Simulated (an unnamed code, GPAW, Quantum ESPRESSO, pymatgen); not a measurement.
## BaGe2: relaxed cells against the measured structure

The experiment: a structure determination of BaGe2 (Zeitschrift fuer Naturforschung, Teil B. Anorganische Chemie, Organische Chemie (33,1978-41,1986) 35 397 1980; from the Crystallography Open Database) gives coordinates of symmetry I4_1/amd and, in the standard setting, a = 4.7690 Å, c = 14.7370 Å; the temperature isn't stated. Of 1 other database entry left by a screen for date, conditions and known doubts (one for each paper, copies merged, outliers from papers on other subjects dropped), 1 agrees within 0.3 % on the edges; its volume differs by -0.6 %. The calculations give a static lattice, without the thermal and zero-point expansion that the measured cell holds, so a cell somewhat smaller than measured can be the better one. How near does each level of theory come, and at what cost?

Program: the unnamed code. Level of theory: plane-wave DFT, scalar-relativistic, without spin-orbit coupling; levels PBEsol, LDA, r2SCAN, r2SCAN+rVV10 and PBEsol-D3(BJ), program as each step says. Results are calculated unless marked as measured.

**1. The structure**

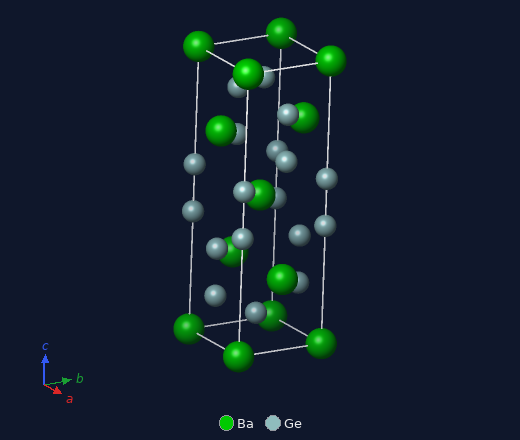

Start, viewed slightly off an axis; barium green, germanium teal. This picture shows the conventional cell, with its axes. Some periodic images of atoms are drawn too.

**2. PBEsol, the base run**

PBEsol is the base level; it sets the cell against which the other runs are read. The cutoff is 420 eV.

File input.yaml:

```yaml
crystal:
  lattice:
    - [-2.3845, 2.3845, 7.3685]
    - [2.3845, -2.3845, 7.3685]
    - [2.3845, 2.3845, -7.3685]
  atoms:
    - { symbol: Ba, position: [0.0, 0.0, 0.0] }
    - { symbol: Ba, position: [0.75, 0.25, 0.5] }
    - { symbol: Ge, position: [0.41678, 0.41678, 0.0] }
    - { symbol: Ge, position: [0.16678, 0.66678, 0.5] }
    - { symbol: Ge, position: [0.33322, 0.83322, 0.5] }
    - { symbol: Ge, position: [0.58322, 0.58322, 0.0] }
kpoints:
  mp_grid: { grid: [10, 10, 10] }
scf:
  occupations: { method: fermi_dirac, width: 0.05 }
hamiltonian:
  xc: pbesol
  pseudopotentials: { kind: paw, paw: { folder: soft_1 }, xc_functional: pbe }
relax:
  f_tol: 0.01
  max_steps: 60
  cell: { stress_tol: 0.02 }
output:
  forces: true
  stress: true
  write_density: true
  write_potential: true
  elf: true
  volumetric_format: npy
```

Started as:

```bash
$ dft run input.yaml --threads 4 --pin off --max-ram 10240MiB --backend cpu --events-out ev --progress --plain --runs-dir out
```

Numbers of over 12 decimals in the logs are rounded to 6 here.

The program printed:

```text
basis.fft_grid_basis auto: the FFT boxes are laid along the combinations [[1, -1, 0], [0, 1, 0], [1, 0, 1]] of the cell's own vectors, 6.744, 8.103 and 4.769 Å long. The dense box has 48×60×32 points. Along the cell's own vectors, as sized, it would have 60×60×60, 2.34 times as many. Of the 16 symmetry operations that the crystal satisfies within crystal.symmetry.tolerance (time reversal apart; of a slab, those that  [...]
Engine: dft, aarch64-unknown-linux-gnu
Pseudopotentials: kind: paw
Pseudopotential: Ba, paw, valence charge 10, recommended cutoff 420 eV (normal), soft_1/Ba.paw
Pseudopotential: Ge, paw, valence charge 14, recommended cutoff 420 eV (normal), soft_1/Ge.paw
Functional definition: PBEsol
  exchange = pbesol_x
  correlation = pbesol_c
Crystal: 6 atoms, lattice volume = 167.584 Å³
Basis set: ecut = 420 eV, 3273 PW (Γ), FFT grids on a1−a2, a2, a1+a3, exchange–correlation on 96×120×64 points (8 copies of the dense FFT grid, shifted against one another)
Bands: 46, of which v1, the nominal top of the filled ones, is band 38 counted from 1 (37 counted from 0)
Symmetry: 16 space group operations
Space group: I41/amd (ITA 141), of the structure as read, at distance tolerance 5.5e-5 Å
k-points: 102 of 1000
Non-local potential: Ba, projectors of the file, l = 0: 3, l = 1: 2, l = 2: 2, l = 3: 2
Non-local potential: Ge, projectors of the file, l = 0: 2, l = 1: 2, l = 2: 3, l = 3: 1
PAW form: soft (Blöchl's): semilocal exchange-correlation on the pseudo side does not see the compensation charge
PAW frozen core: Ba, regenerated for the run's functional, and the local potential with it (the file was generated under x = pbe(κ = 0.804, μ = 0.219515), c = pbe(β = 0.066725))
PAW frozen core: Ge, regenerated for the run's functional, and the local potential with it (the file was generated under x = pbe(κ = 0.804, μ = 0.219515), c = pbe(β = 0.066725))
PAW one-centre angular grid: Ba, 194 points (default); XC on 64 Gauss nodes
PAW one-centre angular grid: Ge, 590 points (default); XC on 64 Gauss nodes
Initial density: superposition of atomic densities (chi_scale 0.1, normalization cell, long waves kept (reshape's long-wave potential 0.00 eV rms))
Initial wavefunctions: pseudopotential atomic-orbital guess
Functional: x = pbesol(κ = 0.804, μ = 0.123457), c = pbesol(β = 0.046)
SCF iter   1: F=—  HF=-28744.980533 eV  |F-HF|=—  |Δ(HF+E_count)|=         —  Δρ=3.75e-2  dr2=5.81e0  ethr=3.10e-3  ⟨swp⟩=8.8  Hψ=23016  notcnv=0  defer=14
preconditioner: auto → Kerker (q_TF=auto, 2.391 Å⁻¹)  [metal: Δε(μ)=0.015 eV  Ē_g=17.586 eV  σ=0.050 eV  W_gap=0.07  n_scr=32 (ndim 8)  ℏωp=24.3 eV  f_vac=0.000  D(μ)=2.12/eV (n_scr^D=10)]
SCF iter   2: F=—  HF=-28743.635491 eV  |F-HF|=—  |Δ(HF+E_count)|=    1.35e0  Δρ=2.10e-2  dr2=2.00e0  ethr=3.10e-3  ⟨swp⟩=3.0  Hψ=10424  notcnv=0  defer=168
SCF iter   3: F=—  HF=-28743.034881 eV  |F-HF|=—  |Δ(HF+E_count)|=   6.01e-1  Δρ=8.48e-3  dr2=2.86e-1  ethr=2.63e-3  ⟨swp⟩=4.6  Hψ=9535  notcnv=0  defer=168
SCF iter   4: F=—  HF=-28742.910714 eV  |F-HF|=—  |Δ(HF+E_count)|=   1.24e-1  Δρ=2.39e-3  dr2=1.48e-2  ethr=3.77e-4  ⟨swp⟩=3.9  Hψ=10087  notcnv=0  defer=166
SCF iter   5: F=—  HF=-28742.909871 eV  |F-HF|=—  |Δ(HF+E_count)|=   8.43e-4  Δρ=6.48e-4  dr2=1.03e-3  ethr=1.95e-5  ⟨swp⟩=2.2  Hψ=7294  notcnv=0  defer=170
SCF iter   6: F=—  HF=-28742.909832 eV  |F-HF|=—  |Δ(HF+E_count)|=   3.82e-5  Δρ=1.64e-4  dr2=7.27e-5  ethr=1.35e-6  ⟨swp⟩=2.5  Hψ=8396  notcnv=0  defer=170
SCF iter   7: F=—  HF=-28742.909748 eV  |F-HF|=—  |Δ(HF+E_count)|=   8.48e-5  Δρ=3.53e-5  dr2=3.29e-6  ethr=9.57e-8  ⟨swp⟩=2.0  Hψ=8395  notcnv=0  defer=170
SCF iter   8: F=—  HF=-28742.909748 eV  |F-HF|=—  |Δ(HF+E_count)|=   7.76e-7  Δρ=1.52e-5  dr2=6.42e-7  ethr=4.33e-9  ⟨swp⟩=2.6  Hψ=7125  notcnv=0  defer=170
SCF iter   9: F=-28742.909749 eV  HF=-28742.909749 eV  |F-HF|=2.69e-10  |Δ(HF+E_count)|=   5.42e-8  Δρ=2.87e-6  dr2=1.81e-8  ethr=1.32e-10  ⟨swp⟩=6.1  Hψ=30788  notcnv=0
SCF 1 converged in 9 iterations: F = -28742.909749 eV  dr2 = 1.81e-8
  greatest PAW one-centre occupation: 0.998 electrons in one spin orbital (limit 2), on the Ge atom at site 5 (counted from 0), in its partial waves of l = 2
relax step   1: F+E_penalty+E_count = -28742.90974851 eV  Δ(F+E_penalty+E_count) = +0.000e0 eV  max|allowed force component| = 7.605e-2 eV/Å  Δτ_max = 0.0000 Å  P = -1.224 GPa  Ω = 167.584 Å³  (9 SCF iters, dr2 threshold 1.00e-7 eV, accepted)
[...]
relax step   2: F+E_penalty+E_count = -28742.93123447 eV  Δ(F+E_penalty+E_count) = -2.149e-2 eV  max|allowed force component| = 2.521e-3 eV/Å  Δτ_max = 0.0101 Å  P = +0.014 GPa  Ω = 162.619 Å³  energy of the carried Pulay correction = +6.288e-4 eV  (6 SCF iters, dr2 threshold 6.00e-7 eV, accepted)
[...]
relax step   3: F+E_penalty+E_count = -28742.93131811 eV  Δ(F+E_penalty+E_count) = -8.363e-5 eV  max|allowed force component| = 2.667e-3 eV/Å  Δτ_max = 0.0013 Å  P = +0.003 GPa  Ω = 162.632 Å³  energy of the carried Pulay correction = +6.271e-4 eV  (5 SCF iters, dr2 threshold 2.22e-8 eV, accepted)
[...]
relax step   4: F+E_penalty+E_count = -28742.93069394 eV  Δ(F+E_penalty+E_count) = +6.242e-4 eV  max|allowed force component| = 2.712e-3 eV/Å  Δτ_max = 0.0000 Å  P = +0.002 GPa  Ω = 162.632 Å³  stress off target by 8.93e-3 GPa  SCF on the basis re-selected at this cell (its energy is not comparable with the rows above)  (6 SCF iters)
basis re-selected at this cell: Δ(F+E_penalty+E_count) = +6.242e-4 eV, ΔP = -0.000 GPa vs the last step (what re-selecting the basis moved, of the pressure what is left beyond the Pulay correction that the steps carried, after the strain that the cell walked since its last selection, with what the two solves' SCF thresholds leave and, on support functions, any second-order correction that the steps lacked; it is no measure of the basis error at this ecutwfc). The dense FFT grid was sized anew with the basis: this SCF ran on 45×54×32 points, the steps before it on 48×60×32, so part of this shift can come from that change (see relax.cell in the input reference). [rest of the remark cut]
SCF converged after 6 iterations
Free energy (F): -28742.930694 eV
Harris-Foulkes:  -28742.930694 eV  (|F-HF|=1.46e-11)
Internal energy: -28742.910881 eV  (E = F + TS)
E sigma→0 (E₀):  -28742.920787 eV
Entropy (-TS):   -0.019813 eV (-3.302 meV/atom)
Fermi energy:    9.209804 eV
--- Per-component energies (eV) ---
  E_band       = -613.360301
  E_kinetic    = 690.842963
  E_local      = -10081.063830  (includes V_loc(G=0)·N_el)
  E_nonlocal   = 1060.493526
  E_hartree    = 4737.816931
  E_xc         = -679.260207
  E_vxc        = -519.189377  (∫ρ·V_xc dr)
  E_paw        = -18103.252887  (= ΣΔE_a)
  E_vpaw       = -1240.077722  (= ΣTr[D̂ρ^β])
  E_aug_tail   = 0.000050  (compensation charges beyond the density's cutoff)
  E_ewald      = -6372.462053
  E_core_change = 3.974626  (= ΣΔE_core)
  E_smearing   = -0.019813  (= −TS)
  E_closure    = 0.000000  (closes the sum)
  Σ components = -28742.930694   (vs F -28742.930694, Δ=0.00e0)
--- Forces (eV/Å), atoms counted from 1 ---
  atom   1  Ba     0.00000000     0.00000000     0.00000000
  atom   2  Ba     0.00000000     0.00000000     0.00000000
  atom   3  Ge     0.00000000     0.00000000    -0.00271244
  atom   4  Ge     0.00000000    -0.00000000    -0.00271244
  atom   5  Ge     0.00000000     0.00000000     0.00271244
  atom   6  Ge     0.00000000    -0.00000000     0.00271244
  max |Σ_I F_I| component: 5.20e-18 eV/Å
--- Stress (GPa, compression-positive) ---
       -0.000810       0.000000       0.000000
        0.000000      -0.000810      -0.000000
        0.000000       0.000000       0.008926
  P = ⅓ Tr σ = 0.0024 GPa (0.024 kbar)
--- Band table (eV; the first three rows and the last of 102) ---
  k-point 0: bands = [... 34 lower, 7.6420, 7.9206, 7.9206, 8.4577, 10.0582, 10.1829, 11.2773, 11.6319, ... 4 higher]
  k-point 1: bands = [... 34 lower, 7.4129, 7.7651, 8.0121, 9.0956, 10.1219, 10.1749, 10.7041, 11.2340, ... 4 higher]
  k-point 2: bands = [... 34 lower, 7.5680, 8.1784, 8.4495, 9.2019, 10.1379, 10.4720, 10.6279, 10.8013, ... 4 higher]
  k-point 101: bands = [... 34 lower, 7.8811, 7.8811, 7.9259, 7.9259, 10.4128, 10.4128, 11.1604, 11.1604, ... 4 higher]
--- Relaxed structure (3 steps of the walk, 3 accepted, 1 SCFs on fresh bases) ---
  F+E_penalty+E_count = -28742.93069394 eV   max|allowed force component| = 2.712e-3 eV/Å   (the final SCF, on the basis selected at the relaxed cell)
  cell:  # Å, volume = 162.6320 Å³
    - [-2.359117, 2.359117, 7.305452]
    - [2.359117, -2.359117, 7.305452]
    - [2.359117, 2.359117, -7.305452]
  atoms:
    - { symbol: Ba, position: [0, 0, 0] }
    - { symbol: Ba, position: [0.75, 0.25, 0.5] }
    - { symbol: Ge, position: [0.416182, 0.416182, 0] }
    - { symbol: Ge, position: [0.166182, 0.666182, 0.5] }
    - { symbol: Ge, position: [0.333818, 0.833818, 0.5] }
    - { symbol: Ge, position: [0.583818, 0.583818, 0] }
```

The job ended after 54 s (4 threads of Arm Neoverse V1, shared host; peak memory 0.94 GiB).

The PAW files were generated with PBE; the program regenerates their frozen core and local potential for this functional.

The steps of the relaxation:

| step | energy less that of the first step (eV) | largest force component (eV/Å) | pressure (GPa) | volume (Å³) |
| --- | --- | --- | --- | --- |
| 1 | 0.0000 | 0.0760 | -1.22 | 167.58 |
| 2 | -0.0215 | 0.0025 | 0.01 | 162.62 |
| 3 | -0.0216 | 0.0027 | 0.00 | 162.63 |
| 4* | -0.0209 | 0.0027 | 0.00 | 162.63 |

Relaxation steps marked * repeat the geometry before them on a plane-wave basis chosen anew for their cell, so energy and pressure can jump there.

The run keeps the 16 symmetry operations that it works with, so distortions that break them were not tested.

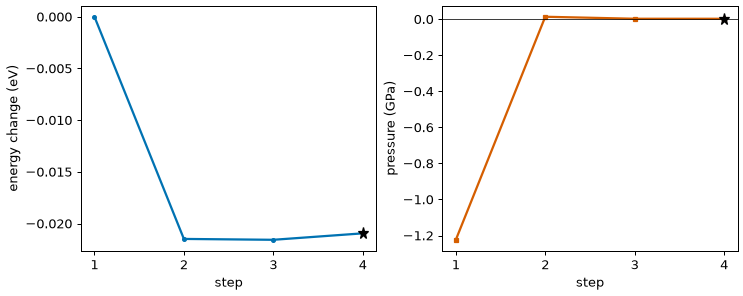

Energy and pressure along the relaxation. Stars mark steps on a basis chosen anew.

| conventional cell, symmetrised | before | after | change |
| --- | --- | --- | --- |
| a (Å) | 4.769 | 4.718 | -1.1 % |
| b (Å) | 4.769 | 4.718 | -1.1 % |
| c (Å) | 14.737 | 14.611 | -0.9 % |
| volume (Å³/atom) | 27.93 | 27.11 | -3.0 % |

The relaxed structure:

```xyz
6
Lattice="-2.3591 2.3591 7.3055 2.3591 -2.3591 7.3055 2.3591 2.3591 -7.3055" Properties=species:S:1:pos:R:3 pbc="T T T"
Ba    0.0000    0.0000    0.0000
Ba    0.0000    2.3591    3.6527
Ge    0.0000    0.0000    6.0808
Ge    2.3591    0.0000    2.4281
Ge    2.3591    0.0000    4.8774
Ge    0.0000    0.0000    8.5301
```

Conventional cell: a = 4.7182 Å (-1.06 %), c = 14.6109 Å (-0.86 %); volume 27.105 Å³ an atom.

PBEsol: volume error -3.0 %.

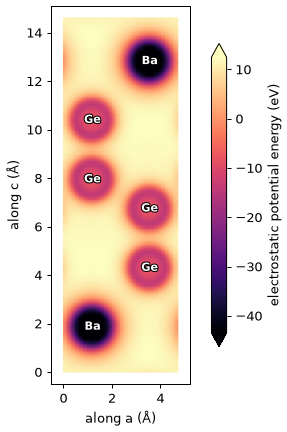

Electrostatic potential energy in the ac plane of the conventional cell at fractional y = 0.000, with atoms of Ba and Ge within 0.2 Å of it. With pseudopotentials it is smooth inside the atoms' cores, unlike the true potential. The map starts off the cell's origin, so that atoms lie inside it.

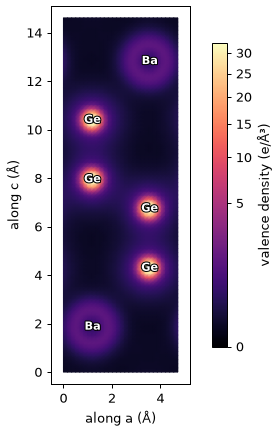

Valence density in the ac plane of the conventional cell at fractional y = 0.000, with atoms of Ba and Ge within 0.2 Å of it. It is the smooth field of the valence electrons, not physical close to the nuclei. The map starts off the cell's origin, so that atoms lie inside it. The colour scale is stretched toward low values.

**3. LDA**

The local density approximation comes next; it usually gives cells that are too small.

input.yaml, as its differences from that of step 2:

```diff
@@ -17,3 +17,3 @@
 hamiltonian:
-  xc: pbesol
+  xc: lda
   pseudopotentials: { kind: paw, paw: { folder: soft_1 }, xc_functional: pbe }
@@ -26,5 +26 @@
   stress: true
-  write_density: true
-  write_potential: true
-  elf: true
-  volumetric_format: npy
```

The program printed:

```text
[...]
Crystal: 6 atoms, lattice volume = 167.584 Å³
Basis set: ecut = 420 eV, 3273 PW (Γ), FFT grids on a1+a3, a2+a3, a3
Bands: 46, of which v1, the nominal top of the filled ones, is band 38 counted from 1 (37 counted from 0)
Symmetry: 16 space group operations
[...]
k-points: 102 of 1000
[...]
cell:  # Å, volume = 157.4527 Å³
    - [-2.333800, 2.333800, 7.227083]
    - [2.333800, -2.333800, 7.227083]
    - [2.333800, 2.333800, -7.227083]
  atoms:
    - { symbol: Ba, position: [0, 0, 0] }
    - { symbol: Ba, position: [0.75, 0.250000, 0.500000] }
    - { symbol: Ge, position: [0.416127, 0.416127, 0] }
    - { symbol: Ge, position: [0.166127, 0.666127, 0.500000] }
    - { symbol: Ge, position: [0.333873, 0.833873, 0.500000] }
    - { symbol: Ge, position: [0.583873, 0.583873, 0] }
[key lines of the parts left out:]
SCF converged after 6 iterations
Free energy (F): -28425.821579 eV
Fermi energy:    9.439808 eV
P = ⅓ Tr σ = -0.0005 GPa (-0.005 kbar)
```

The job ended after 53 s (4 threads; peak memory 0.89 GiB).

Conventional cell: a = 4.6676 Å (-2.13 %), c = 14.4542 Å (-1.92 %); volume 26.242 Å³ an atom.

LDA: volume error -6.0 %, against -3.0 % for PBEsol; the edges move by 1.07 % at most.

**4. r2SCAN**

The meta-GGA r2SCAN adds the kinetic-energy density and is more flexible than a GGA; it wants a higher cutoff. The cutoff is 500 eV.

input.yaml, as its differences from that of step 3:

```diff
@@ -17,4 +17,4 @@
 hamiltonian:
-  xc: lda
-  pseudopotentials: { kind: paw, paw: { folder: soft_1 }, xc_functional: pbe }
+  xc: r2scan
+  pseudopotentials: { kind: paw, paw: { folder: soft_1 } }
 relax:
```

The program printed:

```text
[...]
Crystal: 6 atoms, lattice volume = 167.584 Å³
Basis set: ecut = 500 eV, 4259 PW (Γ), FFT grids on a1+a3, a2+a3, a3, exchange–correlation on 144×144×240 points (64 copies of the dense FFT grid, shifted against one another)
Bands: 46, of which v1, the nominal top of the filled ones, is band 38 counted from 1 (37 counted from 0)
Symmetry: 16 space group operations
[...]
cell:  # Å, volume = 169.2508 Å³
    - [-2.398088, 2.398088, 7.357673]
    - [2.398088, -2.398088, 7.357673]
    - [2.398088, 2.398088, -7.357673]
  atoms:
    - { symbol: Ba, position: [0, 0, 0] }
    - { symbol: Ba, position: [0.75, 0.250000, 0.5] }
    - { symbol: Ge, position: [0.416974, 0.416974, 0] }
    - { symbol: Ge, position: [0.166974, 0.666974, 0.5] }
    - { symbol: Ge, position: [0.333026, 0.833026, 0.5] }
    - { symbol: Ge, position: [0.583026, 0.583026, 0] }
[key lines of the parts left out:]
SCF converged after 6 iterations
Free energy (F): -29144.341415 eV
Fermi energy:    8.866395 eV
P = ⅓ Tr σ = -0.0051 GPa (-0.051 kbar)
```

Run time: 96 s. Hardware: 4 threads; peak memory 1.3 GiB.

The PAW files were generated with PBE; the program regenerates their frozen core for this functional.

Conventional cell: a = 4.7962 Å (+0.57 %), c = 14.7154 Å (-0.15 %); volume 28.208 Å³ an atom.

r2SCAN: volume error +1.0 %, against -3.0 % for PBEsol; the edges move by 1.65 % at most.

(Part 1 of 2 ends here.)

[Logs are printed without paths, hosts, clocks, repeated set-up lines and the standing remarks that a program may print on its own settings, such as how far it seeks lower states.]

[Hosts, paths, dates, database ids (printed as entryN), source tags and the programs' standing remarks are cut or masked in the printed files.]

[Quantum ESPRESSO's closing line is left out.]

[This study's Quantum ESPRESSO runs used version 7.5.]
